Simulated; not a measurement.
**Loss of CH3Cl: C4H9Cl → C3H6 + CH3Cl**

Species: C4H9Cl (1-chloro-2-methylpropane) `CC(C)CCl`, singlet; C3H6 (propene) `C=CC`, singlet; CH3Cl (chloromethane) `CCl`, singlet. 

Shapes, held fixed at every level: PBE0-D4/def2-TZVP. Flexible molecules stand in one conformer, not always the lowest. Programs: an electronic-structure code. The zero-point and thermal change to 298 K, harmonic and unscaled (PBE0-D4/def2-TZVP), is -11.2 kJ/mol.

**What was measured.** Tabulated heats of formation (Active Thermochemical Tables, CRC Handbook of Chemistry and Physics): C4H9Cl -159.3 (CRC); C3H6 +20.4 (ATcT); CH3Cl -82.6 (ATcT) kJ/mol, which give ΔH(298 K) = +97.1 kJ/mol.

```json
{"level": "SPW92/def2-TZVPP", "kind": "LDA", "ΔH (kJ/mol)": "+141.0", "computed − measured": "+44.0", "core time (all species)": "12 s"}
{"level": "r2SCAN-D4/def2-TZVPP", "kind": "meta-GGA", "ΔH (kJ/mol)": "+104.6", "computed − measured": "+7.5", "core time (all species)": "35 s"}
{"level": "B3LYP-D4/def2-TZVPP", "kind": "global hybrid", "ΔH (kJ/mol)": "+88.4", "computed − measured": "-8.6", "core time (all species)": "42 s"}
{"level": "PBE0-D4/def2-TZVPP", "kind": "global hybrid", "ΔH (kJ/mol)": "+112.2", "computed − measured": "+15.2", "core time (all species)": "24 s"}
{"level": "B2PLYP/def2-TZVPP", "kind": "double hybrid", "ΔH (kJ/mol)": "+85.9", "computed − measured": "-11.1", "core time (all species)": "44 s"}
{"level": "CCSD/def2-TZVPP", "kind": "coupled cluster or CI", "ΔH (kJ/mol)": "+98.6", "computed − measured": "+1.5", "core time (all species)": "–"}
{"level": "CCSD(T)/CBS estimate", "kind": "coupled cluster or CI", "ΔH (kJ/mol)": "+101.7", "computed − measured": "+4.7", "core time (all species)": "22 min"}
```

Nearest: CCSD/def2-TZVPP (+1.5); farthest: SPW92/def2-TZVPP (+44.0). 4 of 7 levels lie within 10 kJ/mol. The heats of C4H9Cl come from older tables and can be uncertain by 10 kJ/mol or more. The CBS estimate extrapolates MP2 from def2-TZVPP and def2-QZVPP and adds CCSD(T) − MP2 in the triple-zeta set, cores frozen. Core time is wall time times threads, on shared x86 and Arm servers, and rough.

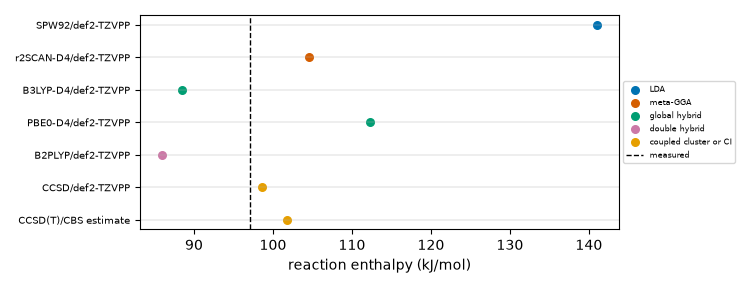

The values of the table, level by level.

Cost: 21 of the runs behind this (inputs of 5 to 14 atoms) took 0.6 s to 5 min of wall time each (median 2.9 s), on 2 to 4 threads of Intel Xeon at 2.7 GHz (where recorded). Among them: PBE0-D4/def2-TZVPP single point (3 runs), 1.2 to 4.6 s each; B3LYP-D4/def2-TZVPP single point (3 runs), 1.4 to 9 s each; r2SCAN-D4/def2-TZVPP single point (3 runs), 1.8 to 6.5 s each; CCSD(T)/def2-TZVPP single point (3 runs), 3 s to 4.3 min each; PBE0-D4/def2-TZVP vibrational analysis (3 runs), 16 s to 5 min each. This isn't a like-for-like benchmark. Some hosts were shared with other jobs. The program was a development build.
